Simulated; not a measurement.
**BSiN (triplet): one geometry, many settings at a displaced geometry (v2)**

Aim: run BSiN (triplet) at one geometry under a spread of methods and options, and see what each costs and gives.

The runs use an electronic-structure code, Gaussian basis; the settings change from run to run.

31 further runs of the same task are left out: 6 for a known fault of the program, 11 that didn't finish, 14 set aside as unsound or not needed. Runs told in other sessions of the task aren't counted.

## 1. The system

The geometry is a PBE0/def2-TZVP stationary point (not a proven minimum) with its atoms shifted at random (size 0.100 Å).

3 atoms, charge 0, spin multiplicity 3.

Atoms are counted from 1 here; the program's logs count them from 0.

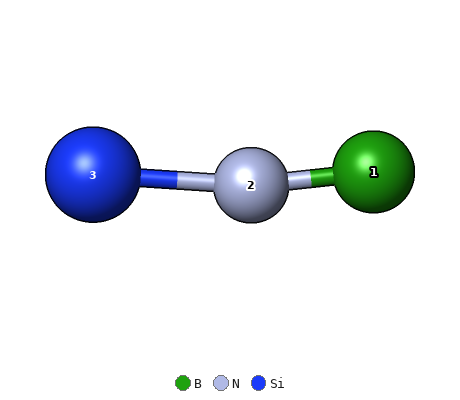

The structure; boron green, nitrogen light blue, silicon blue; atoms are numbered from 1 in the order of the file.

## 2. CASSCF(2,6)/cc-pVDZ

The input, in.yaml:

```yaml
crystal:
  periodic: [false, false, false]
  atoms:
    - {symbol: B, position_ang: [0.084376, 0.005225, -1.412769]}
    - {symbol: N, position_ang: [-0.080498, 0.013599, -0.126675]}
    - {symbol: Si, position_ang: [-0.003878, -0.018825, 1.539444]}
basis:
  gaussian: {orbitals: cc-pVDZ, fitting: {mean_field: def2-universal-jkfit}, point_charges: [{charge: 0.50, position_ang: [2.867, 0.037, 0.352]}]}
magnetization: {spin_polarized: false, initial_magnetization: 2}
correlation: {active_space: {window: {electrons: 2, orbitals: 6}}}
```

Run with:

```sh
> dft run in.yaml --threads 1 --pin off --events-out ev --progress --plain --max-ram 2393MiB
```

Standard output:

```text
Functional definition: HF
  name "HF"
  cite "Fock, Z. Phys. 61, 126 (1930) doi:10.1007/BF01340294"
  parent pbe
  exchange = exact_x
  correlation = 0
280 factors; integrals over basis functions are off by at most 3.8e-2 eV
mean field evaluation 1: about -10009.4928 eV, gradient 3.3e1 eV
mean field evaluation 2: about -10011.0276 eV, gradient 2.7e1 eV
mean field evaluation 4: about -10013.2948 eV, gradient 1.9e0 eV
mean field evaluation 8: about -10013.3099 eV, gradient 2.8e-6 eV
mean field evaluation 16: about -10010.4011 eV, gradient 3.5e0 eV
mean field evaluation 32: about -10010.1044 eV, gradient 1.5e0 eV
mean field -10013.30986749 eV, -367.9823503652 hartree, gradient 2.8e-6 eV, S^2 2.000000; 5 other end points of the search recorded, 0 dependent functions left out
reference -10013.30986749 eV, -367.9823503652 hartree; 14, 12 occupied and 32, 34 virtual orbitals, 280 factors
state -10013.34908658 eV, -367.9837916398 hartree
Total energy: -10013.34908658 eV, -367.9837916398 hartree
```

Run time: 3.9 s. Hardware: 1 thread of Intel Xeon Platinum 8259CL at 2.50GHz, shared host.

From the report: 36 determinants; active occupations 1.00, 1.00, 0.00, 0.00, 0.00, 0.00.

## 3. CCSD(T) on ROHF/STO-3G

The input, in.yaml:

```yaml
crystal:
  periodic: [false, false, false]
  atoms:
    - {symbol: B, position_ang: [0.084376, 0.005225, -1.412769]}
    - {symbol: N, position_ang: [-0.080498, 0.013599, -0.126675]}
    - {symbol: Si, position_ang: [-0.003878, -0.018825, 1.539444]}
basis:
  gaussian: {orbitals: STO-3G}
magnetization: {spin_polarized: false, initial_magnetization: 2}
correlation: {method: ccsd_t, electrons: valence}
```

Same command.

Standard output:

```text
Functional definition: HF
  name "HF"
  cite "Fock, Z. Phys. 61, 126 (1930) doi:10.1007/BF01340294"
  parent pbe
  exchange = exact_x
  correlation = 0
225 factors; integrals over basis functions are off by at most 5.2e-5 eV
mean field evaluation 1: about -9890.8091 eV, gradient 2.0e1 eV
mean field evaluation 2: about -9890.8448 eV, gradient 2.0e1 eV
mean field evaluation 4: about -9893.3696 eV, gradient 4.0e0 eV
mean field evaluation 8: about -9893.5295 eV, gradient 4.0e-2 eV
mean field evaluation 16: about -9893.3505 eV, gradient 4.0e0 eV
mean field evaluation 32: about -9876.8052 eV, gradient 4.2e1 eV
mean field evaluation 64: about -9893.5011 eV, gradient 1.6e0 eV
mean field evaluation 96: about -9891.8618 eV, gradient 7.4e0 eV
mean field evaluation 128: about -9893.5129 eV, gradient 2.1e-6 eV
mean field evaluation 160: about -9888.3966 eV, gradient 8.2e-1 eV
mean field evaluation 192: about -9890.8047 eV, gradient 4.4e0 eV
mean field evaluation 224: about -9890.9766 eV, gradient 3.0e-1 eV
mean field evaluation 256: about -9890.9579 eV, gradient 8.7e-1 eV
mean field evaluation 288: about -9890.7639 eV, gradient 3.9e-1 eV
mean field evaluation 320: about -9893.4873 eV, gradient 1.2e0 eV
mean field evaluation 352: about -9890.7231 eV, gradient 1.0e0 eV
mean field evaluation 384: about -9890.9740 eV, gradient 1.5e-1 eV
mean field evaluation 416: about -9890.9991 eV, gradient 4.3e-1 eV
mean field evaluation 448: about -9890.9795 eV, gradient 3.3e-1 eV
mean field evaluation 480: about -9886.8450 eV, gradient 1.9e1 eV
mean field evaluation 512: about -9890.9651 eV, gradient 1.3e-3 eV
mean field evaluation 544: about -9890.8852 eV, gradient 3.6e0 eV
mean field evaluation 576: about -9890.9651 eV, gradient 6.3e-5 eV
mean field -9893.52716414 eV, -363.5804172087 hartree, gradient 2.3e-6 eV, S^2 2.000000; 11 other end points of the search recorded, 0 dependent functions left out
mean field evaluation 608: about -9894.1512 eV, gradient 8.9e-2 eV
mean field evaluation 640: about -9890.7943 eV, gradient 4.8e-3 eV
mean field evaluation 672: about -9891.0083 eV, gradient 9.8e-1 eV
determinant -9893.52716414 eV, -363.5804172087 hartree, with singles and doubles -9897.89988486 eV, -363.7411117309 hartree
determinant -9893.51292088 eV, -363.5798937783 hartree, with singles and doubles -9897.88139098 eV, -363.7404320936 hartree
determinant -9890.96511099 eV, -363.4862634920 hartree, with singles and doubles -9893.93143899 eV, -363.5952740352 hartree
determinant -9890.73308368 eV, -363.4777366457 hartree, with singles and doubles -9893.73702352 eV, -363.5881293985 hartree
determinant -9890.68836148 eV, -363.4760931351 hartree, with singles and doubles -9893.71801691 eV, -363.5874309185 hartree
determinant -9893.52716414 eV, -363.5804172087 hartree, with singles and doubles -9897.90253501 eV, -363.7412091224 hartree
determinant -9893.51292088 eV, -363.5798937783 hartree, with singles and doubles -9897.88403291 eV, -363.7405291827 hartree
7 core orbitals not correlated: weight in the atoms' cores, before any rotation towards them, 1.000 or more for the frozen orbitals, at most 0.000 for the correlated occupied ones
reference -9893.52716414 eV, -363.5804172087 hartree; 7, 5 occupied and 5, 7 virtual orbitals, 225 factors
second order -3.70610795 eV of doubles, -0.09379399 eV of singles
cycle   1  -4.37537189 eV  change   -1.0e-6 eV  update   2.3e-6
perturbative correction -0.19180778 eV, -0.0070488059 hartree
Total energy: -9898.09434382 eV, -363.7482579659 hartree
```

Wall time 2.6 s (1 thread of Intel Xeon Platinum 8259CL at 2.50GHz, shared host).

From the report: correlation -4.5672 eV; T1 0.045; largest double amplitude 0.11.

## 4. MP2 on UHF/STO-3G

in.yaml: that of step 3 with these lines changed.

```diff
@@ -8,3 +8,4 @@
   gaussian: {orbitals: STO-3G}
-magnetization: {spin_polarized: false, initial_magnetization: 2}
-correlation: {method: ccsd_t, electrons: valence}
+magnetization: {spin_polarized: true, initial_magnetization: 2}
+correlation: {method: mp2, electrons: outside_noble_gas}
+output: {forces: true}
```

The command is unchanged.

Standard output:

```text
Functional definition: HF
  name "HF"
  cite "Fock, Z. Phys. 61, 126 (1930) doi:10.1007/BF01340294"
  parent pbe
  exchange = exact_x
  correlation = 0
225 factors; integrals over basis functions are off by at most 5.2e-5 eV
mean field evaluation 1: about -9890.6394 eV, gradient 1.5e1 eV
mean field evaluation 2: about -9890.6759 eV, gradient 1.5e1 eV
mean field evaluation 4: about -9893.2643 eV, gradient 4.2e0 eV
mean field evaluation 8: about -9894.1527 eV, gradient 5.8e-1 eV
mean field evaluation 16: about -9893.2805 eV, gradient 4.8e0 eV
mean field evaluation 32: about -9890.7831 eV, gradient 8.6e-7 eV
mean field evaluation 64: about -9890.7831 eV, gradient 9.7e-7 eV
mean field evaluation 96: about -9894.1458 eV, gradient 3.5e-1 eV
mean field evaluation 128: about -9890.7723 eV, gradient 8.8e-1 eV
mean field -9894.15184811 eV, -363.6033739210 hartree, gradient 1.7e-6 eV, S^2 2.279331; 11 other end points of the search recorded, 0 dependent functions left out
7 core orbitals not correlated: weight in the atoms' cores, before any rotation towards them, 1.000 or more for the frozen orbitals, at most 0.000 for the correlated occupied ones
reference -9894.15184811 eV, -363.6033739210 hartree; 7, 5 occupied and 5, 7 virtual orbitals, 225 factors
second order -2.94854421 eV of doubles, -0.00000000 eV of singles
the calculation of the forces begins
mean field evaluation 160: about -9894.1339 eV, gradient 8.9e-2 eV
Total energy: -9897.10039232 eV, -363.7117309222 hartree
Atom 0 at     0.084376     0.005225    -1.412769 Å, force    -0.592946     0.038838     3.933252 eV/Å
Atom 1 at    -0.080498     0.013599    -0.126675 Å, force     0.614013    -0.028993    -4.963612 eV/Å
Atom 2 at    -0.003878    -0.018825     1.539444 Å, force    -0.021068    -0.009845     1.030360 eV/Å
Dipole moment:     0.029826    -0.004891     0.035176 e Å
```

It took 0.81 s on 1 thread of Intel Xeon Platinum 8259CL at 2.50GHz, shared host.

From the report: ⟨S²⟩ of the determinant 2.279 (pure triplet: 2.00).

## 5. CCSD on UHF/cc-pVDZ

in.yaml: that of step 4 with these lines changed.

```diff
@@ -7,5 +7,5 @@
 basis:
-  gaussian: {orbitals: STO-3G}
+  gaussian: {orbitals: cc-pVDZ}
 magnetization: {spin_polarized: true, initial_magnetization: 2}
-correlation: {method: mp2, electrons: outside_noble_gas}
+correlation: {method: ccsd, electrons: outside_noble_gas}
 output: {forces: true}
```

Launched as before.

Standard output:

```text
Functional definition: HF
  name "HF"
  cite "Fock, Z. Phys. 61, 126 (1930) doi:10.1007/BF01340294"
  parent pbe
  exchange = exact_x
  correlation = 0
454 factors; integrals over basis functions are off by at most 1.1e-3 eV
mean field evaluation 1: about -10009.2000 eV, gradient 2.4e1 eV
mean field evaluation 2: about -10009.2694 eV, gradient 2.4e1 eV
mean field evaluation 4: about -10012.8642 eV, gradient 4.0e0 eV
mean field evaluation 8: about -10013.4155 eV, gradient 5.7e-1 eV
mean field evaluation 16: about -10013.4526 eV, gradient 2.0e-6 eV
mean field evaluation 32: about -10013.4526 eV, gradient 9.5e-3 eV
mean field evaluation 64: about -10013.4367 eV, gradient 2.8e-5 eV
mean field evaluation 96: about -10013.4367 eV, gradient 3.1e-5 eV
mean field evaluation 128: about -10010.7320 eV, gradient 4.5e-1 eV
mean field evaluation 160: about -10013.4447 eV, gradient 2.2e-1 eV
mean field evaluation 192: about -10013.4046 eV, gradient 6.0e-1 eV
mean field evaluation 224: about -10013.4188 eV, gradient 6.1e-1 eV
mean field evaluation 256: about -10010.2904 eV, gradient 4.1e0 eV
mean field evaluation 288: about -10010.9681 eV, gradient 2.6e-2 eV
mean field evaluation 320: about -10010.6900 eV, gradient 6.0e-1 eV
mean field evaluation 352: about -10010.9200 eV, gradient 9.4e-3 eV
mean field evaluation 384: about -10010.9589 eV, gradient 6.9e0 eV
mean field evaluation 416: about -10010.6940 eV, gradient 4.8e0 eV
mean field evaluation 448: about -10010.6844 eV, gradient 1.4e-3 eV
mean field evaluation 480: about -10010.6925 eV, gradient 1.1e-2 eV
mean field evaluation 512: about -10010.9958 eV, gradient 6.2e0 eV
mean field evaluation 544: about -10007.6563 eV, gradient 5.8e0 eV
mean field evaluation 576: about -10008.1228 eV, gradient 3.5e0 eV
mean field evaluation 608: about -10010.3291 eV, gradient 1.4e0 eV
mean field evaluation 640: about -10010.7216 eV, gradient 6.9e-1 eV
mean field evaluation 672: about -10013.4526 eV, gradient 9.4e-4 eV
mean field evaluation 704: about -10010.9200 eV, gradient 9.0e-3 eV
mean field evaluation 736: about -10009.7212 eV, gradient 4.1e-1 eV
mean field evaluation 768: about -10009.7320 eV, gradient 1.5e1 eV
mean field evaluation 800: about -10013.1242 eV, gradient 2.5e0 eV
mean field evaluation 832: about -10010.9785 eV, gradient 1.4e-1 eV
mean field evaluation 864: about -10010.9682 eV, gradient 3.1e-3 eV
mean field evaluation 896: about -10012.1458 eV, gradient 3.3e0 eV
mean field evaluation 928: about -10010.6926 eV, gradient 3.6e-3 eV
mean field evaluation 960: about -10010.3089 eV, gradient 1.6e0 eV
mean field -10013.45264849 eV, -367.9875974702 hartree, gradient 4.7e-6 eV, S^2 2.158928; 16 other end points of the search recorded, 0 dependent functions left out
determinant -10013.45264849 eV, -367.9875974702 hartree, with singles and doubles -10021.32615757 eV, -368.2769435920 hartree
determinant -10013.43673271 eV, -367.9870125760 hartree, with singles and doubles -10021.31159057 eV, -368.2764082646 hartree
determinant -10010.97901446 eV, -367.8966930960 hartree, with singles and doubles -10018.42570135 eV, -368.1703537918 hartree
determinant -10010.96815334 eV, -367.8962939574 hartree, with singles and doubles -10018.41947797 eV, -368.1701250868 hartree
determinant -10010.91999469 eV, -367.8945241596 hartree, with singles and doubles -10018.17298271 eV, -368.1610665529 hartree
determinant -10010.69255279 eV, -367.8861658240 hartree, with singles and doubles -10018.17826563 eV, -368.1612606969 hartree
determinant -10010.68440357 eV, -367.8858663458 hartree, with singles and doubles -10018.17835668 eV, -368.1612640430 hartree
determinant -10013.45264849 eV, -367.9875974702 hartree, with singles and doubles -10021.33014396 eV, -368.2770900891 hartree
determinant -10013.43673271 eV, -367.9870125760 hartree, with singles and doubles -10021.31557457 eV, -368.2765546737 hartree
7 core orbitals not correlated: weight in the atoms' cores, before any rotation towards them, 1.000 or more for the frozen orbitals, at most 0.000 for the correlated occupied ones
reference -10013.45264849 eV, -367.9875974702 hartree; 7, 5 occupied and 32, 34 virtual orbitals, 454 factors
second order -7.13868156 eV of doubles, -0.00000000 eV of singles
cycle   1  -7.87749736 eV  change   -1.9e-6 eV  update   2.4e-6
cycle   2  -7.87749804 eV  change   -6.8e-7 eV  update   1.7e-6
cycle   3  -7.87749795 eV  change    8.3e-8 eV  update   9.9e-7
cycle   4  -7.87749709 eV  change    8.7e-7 eV  update   5.3e-7
cycle   5  -7.87749709 eV  change   1.6e-10 eV  update   2.3e-7
cycle   6  -7.87749732 eV  change   -2.3e-7 eV  update   1.1e-7
cycle   7  -7.87749739 eV  change   -6.7e-8 eV  update   5.2e-8
cycle   8  -7.87749739 eV  change   -5.8e-9 eV  update   3.4e-8
cycle   9  -7.87749740 eV  change   -6.9e-9 eV  update   2.5e-8
cycle  10  -7.87749740 eV  change   -1.3e-9 eV  update   2.1e-8
cycle  11  -7.87749741 eV  change   -1.1e-8 eV  update   1.6e-8
cycle  12  -7.87749743 eV  change   -1.5e-8 eV  update   1.4e-8
cycle  13  -7.87749743 eV  change   -1.8e-9 eV  update   1.2e-8
cycle  14  -7.87749743 eV  change    2.6e-9 eV  update   1.1e-8
cycle  15  -7.87749743 eV  change   -3.3e-9 eV  update   1.0e-8
cycle   1  -7.87749725 eV  update   1.3e-7
cycle   2  -7.87749728 eV  change   -2.2e-8 eV  update   4.2e-8
cycle   3  -7.87749725 eV  change    2.8e-8 eV  update   1.6e-8
cycle   4  -7.87749725 eV  change  -6.8e-10 eV  update   7.2e-9
the calculation of the forces begins
Total energy: -10021.33014574 eV, -368.2770901545 hartree
Atom 0 at     0.084376     0.005225    -1.412769 Å, force    -0.119684     0.013779     0.322669 eV/Å
Atom 1 at    -0.080498     0.013599    -0.126675 Å, force     0.108705     0.007436    -1.875995 eV/Å
Atom 2 at    -0.003878    -0.018825     1.539444 Å, force     0.010978    -0.021215     1.553326 eV/Å
Dipole moment:     0.032399    -0.002936    -0.150334 e Å
```

It took 15 s on 1 thread of Intel Xeon Platinum 8259CL at 2.50GHz, shared host.

From the report: ⟨S²⟩ of the determinant 2.159 (pure triplet: 2.00); correlation -7.8775 eV; T1 0.035; largest double amplitude 0.08.

## 6. CASSCF(10,7)/cc-pVDZ

in.yaml: that of step 5 with these lines changed.

```diff
@@ -8,4 +8,4 @@
   gaussian: {orbitals: cc-pVDZ}
-magnetization: {spin_polarized: true, initial_magnetization: 2}
-correlation: {method: ccsd, electrons: outside_noble_gas}
-output: {forces: true}
+magnetization: {spin_polarized: false, initial_magnetization: 2}
+correlation: {active_space: {window: {electrons: 10, orbitals: 7}}}
+accuracy: high
```

Same command.

Standard output:

```text
Functional definition: HF
  name "HF"
  cite "Fock, Z. Phys. 61, 126 (1930) doi:10.1007/BF01340294"
  parent pbe
  exchange = exact_x
  correlation = 0
931 factors; integrals over basis functions are off by at most 3.5e-9 eV
mean field evaluation 1: about -10009.2858 eV, gradient 3.2e1 eV
mean field evaluation 2: about -10009.3394 eV, gradient 3.2e1 eV
mean field evaluation 4: about -10012.8787 eV, gradient 4.8e0 eV
mean field evaluation 8: about -10013.0819 eV, gradient 5.4e-1 eV
mean field evaluation 16: about -10013.0839 eV, gradient 1.5e-8 eV
mean field evaluation 32: about -10013.0730 eV, gradient 4.4e-3 eV
mean field evaluation 64: about -10010.4851 eV, gradient 3.1e-6 eV
mean field evaluation 96: about -10010.4985 eV, gradient 1.4e0 eV
mean field evaluation 128: about -10013.0838 eV, gradient 5.5e-2 eV
mean field evaluation 160: about -10009.3338 eV, gradient 3.2e1 eV
mean field evaluation 192: about -10013.0814 eV, gradient 3.9e-1 eV
mean field evaluation 224: about -10012.9790 eV, gradient 5.6e-1 eV
mean field -10013.08390985 eV, -367.9740465748 hartree, gradient 3.0e-8 eV, S^2 2.000000; 10 other end points of the search recorded, 0 dependent functions left out
reference -10013.08390985 eV, -367.9740465748 hartree; 14, 12 occupied and 32, 34 virtual orbitals, 931 factors
state -10013.88968550 eV, -368.0036582838 hartree
Total energy: -10013.88968550 eV, -368.0036582838 hartree
```

Wall time 12 s (1 thread of Intel Xeon Platinum 8259CL at 2.50GHz, shared host).

From the report: 441 determinants; active occupations 2.00, 2.00, 2.00, 1.93, 1.00, 1.00, 0.08.

## 7. HF (UHF)/def2-SVP

The input, in.yaml:

```yaml
crystal:
  periodic: [false, false, false]
  atoms:
    - {symbol: B, position_ang: [0.084376, 0.005225, -1.412769]}
    - {symbol: N, position_ang: [-0.080498, 0.013599, -0.126675]}
    - {symbol: Si, position_ang: [-0.003878, -0.018825, 1.539444]}
basis:
  gaussian: {orbitals: def2-SVP}
magnetization: {spin_polarized: true, initial_magnetization: 2}
hamiltonian: {xc: hf}
scf: {lower_state_search: off}
output: {forces: true, orbitals: {seedname: orbitals}}
```

The command is unchanged.

Standard output:

```text
Functional definition: HF
  name "HF"
  cite "Fock, Z. Phys. 61, 126 (1930) doi:10.1007/BF01340294"
  parent pbe
  exchange = exact_x
  correlation = 0
these checks for a lower state are left out or cut short: stability, starts, cluster_reference, orbital_swaps, neighbouring_geometries, increment
452 factors; integrals over basis functions are off by at most 1.1e-3 eV
mean field evaluation 1: about -10004.9135 eV, gradient 2.4e1 eV
mean field evaluation 2: about -10004.9469 eV, gradient 2.4e1 eV
mean field evaluation 4: about -10008.5915 eV, gradient 4.0e0 eV
mean field evaluation 8: about -10009.1155 eV, gradient 5.5e-1 eV
mean field evaluation 16: about -10009.1471 eV, gradient 2.4e-6 eV
mean field -10009.14713850 eV, -367.8293728962 hartree, gradient 2.9e-6 eV, S^2 2.156793; 0 other end points of the search recorded, 0 dependent functions left out
the calculation of the forces begins
reference -10009.14713850 eV, -367.8293728962 hartree; 14, 12 occupied and 32, 34 virtual orbitals, 452 factors
Total energy: -10009.14713850 eV, -367.8293728962 hartree
Atom 0 at     0.084376     0.005225    -1.412769 Å, force    -0.348382     0.029851     1.753013 eV/Å
Atom 1 at    -0.080498     0.013599    -0.126675 Å, force     0.420902    -0.034381    -2.251580 eV/Å
Atom 2 at    -0.003878    -0.018825     1.539444 Å, force    -0.072520     0.004529     0.498566 eV/Å
Dipole moment:     0.045494    -0.003680    -0.246243 e Å
Checks for a lower state left out: stability, starts, cluster_reference, orbital_swaps, neighbouring_geometries, increment
```

It took 0.48 s on 1 thread of Intel Xeon Platinum 8259CL at 2.50GHz, shared host.

From the report: ⟨S²⟩ of the determinant 2.157 (pure triplet: 2.00).

## 8. CISD/6-31G*

The input, in.yaml:

```yaml
crystal:
  periodic: [false, false, false]
  atoms:
    - {symbol: B, position_ang: [0.084376, 0.005225, -1.412769]}
    - {symbol: N, position_ang: [-0.080498, 0.013599, -0.126675]}
    - {symbol: Si, position_ang: [-0.003878, -0.018825, 1.539444]}
basis:
  gaussian: {orbitals: "6-31G*"}
magnetization: {spin_polarized: false, initial_magnetization: 2}
correlation: {active_space: {ras: {orbitals: [5, 2, 35], electrons: 12, max_holes: 2, max_particles: 2}, fixed_orbitals: true}}
```

The command is unchanged.

Standard output:

```text
Functional definition: HF
  name "HF"
  cite "Fock, Z. Phys. 61, 126 (1930) doi:10.1007/BF01340294"
  parent pbe
  exchange = exact_x
  correlation = 0
444 factors; integrals over basis functions are off by at most 1.2e-3 eV
mean field evaluation 1: about -10008.7780 eV, gradient 3.4e1 eV
mean field evaluation 2: about -10008.8149 eV, gradient 3.4e1 eV
mean field evaluation 4: about -10012.3885 eV, gradient 4.9e0 eV
mean field evaluation 8: about -10012.5722 eV, gradient 5.1e-1 eV
mean field evaluation 16: about -10012.5738 eV, gradient 1.3e-6 eV
mean field evaluation 32: about -10012.5638 eV, gradient 7.4e-6 eV
mean field evaluation 64: about -10012.5642 eV, gradient 2.3e-1 eV
mean field evaluation 96: about -10012.5716 eV, gradient 2.0e-1 eV
mean field evaluation 128: about -10009.9582 eV, gradient 4.1e0 eV
mean field evaluation 160: about -10011.4247 eV, gradient 4.1e0 eV
mean field evaluation 192: about -10012.5738 eV, gradient 8.0e-6 eV
mean field -10012.57384986 eV, -367.9553022162 hartree, gradient 1.3e-6 eV, S^2 2.000000; 10 other end points of the search recorded, 0 dependent functions left out
reference -10012.57384986 eV, -367.9553022162 hartree; 14, 12 occupied and 35, 37 virtual orbitals, 444 factors
state -10019.94403796 eV, -368.2261516330 hartree
Total energy: -10019.94403796 eV, -368.2261516330 hartree
```

Run time: 7.5 s. Hardware: 1 thread of Intel Xeon Platinum 8259CL at 2.50GHz, shared host.

From the report: 135,640 determinants.

[end of part 1 of 2]
